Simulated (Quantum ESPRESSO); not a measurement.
# Neighbours in Sc₂ZnS₄, shell by shell

Sc₂ZnS₄ (space group Fd3̄m, No. 227); a = 10.391 Å. Cell and atoms were relaxed with PBEsol in Quantum ESPRESSO.

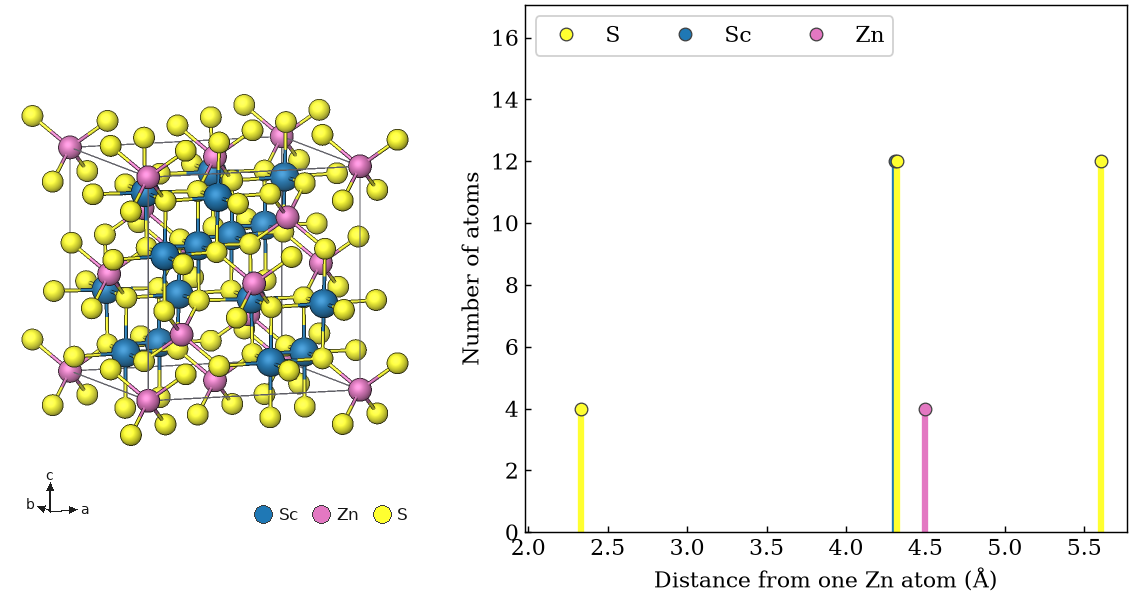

Counting outward from one Zn, the atoms come in shells: 4 S at 2.33 Å, 12 Sc at 4.31 Å, 12 S at 4.32 Å and 4 Zn at 4.50 Å. A pair distribution function has its peaks at these distances, each broadened by the atoms' motion. The nearest other Zn atoms lie 4.50 Å away, 1.93 times as far as the first shell.

| distance (Å) | element | atoms |
| --- | --- | --- |
| 2.330 | S | 4 |
| 4.308 | Sc | 12 |
| 4.323 | S | 12 |
| 4.499 | Zn | 4 |
| 5.608 | S | 12 |

The run (Quantum ESPRESSO's pw.x, cell relaxation, PBEsol, Sc2ZnS4, 14 atoms, k-mesh 4×4×4, cutoff 612.3 eV) took 4.4 min on 8 MPI ranks of Arm Neoverse V2, shared host.

[This study's Quantum ESPRESSO runs used version 7.5.]
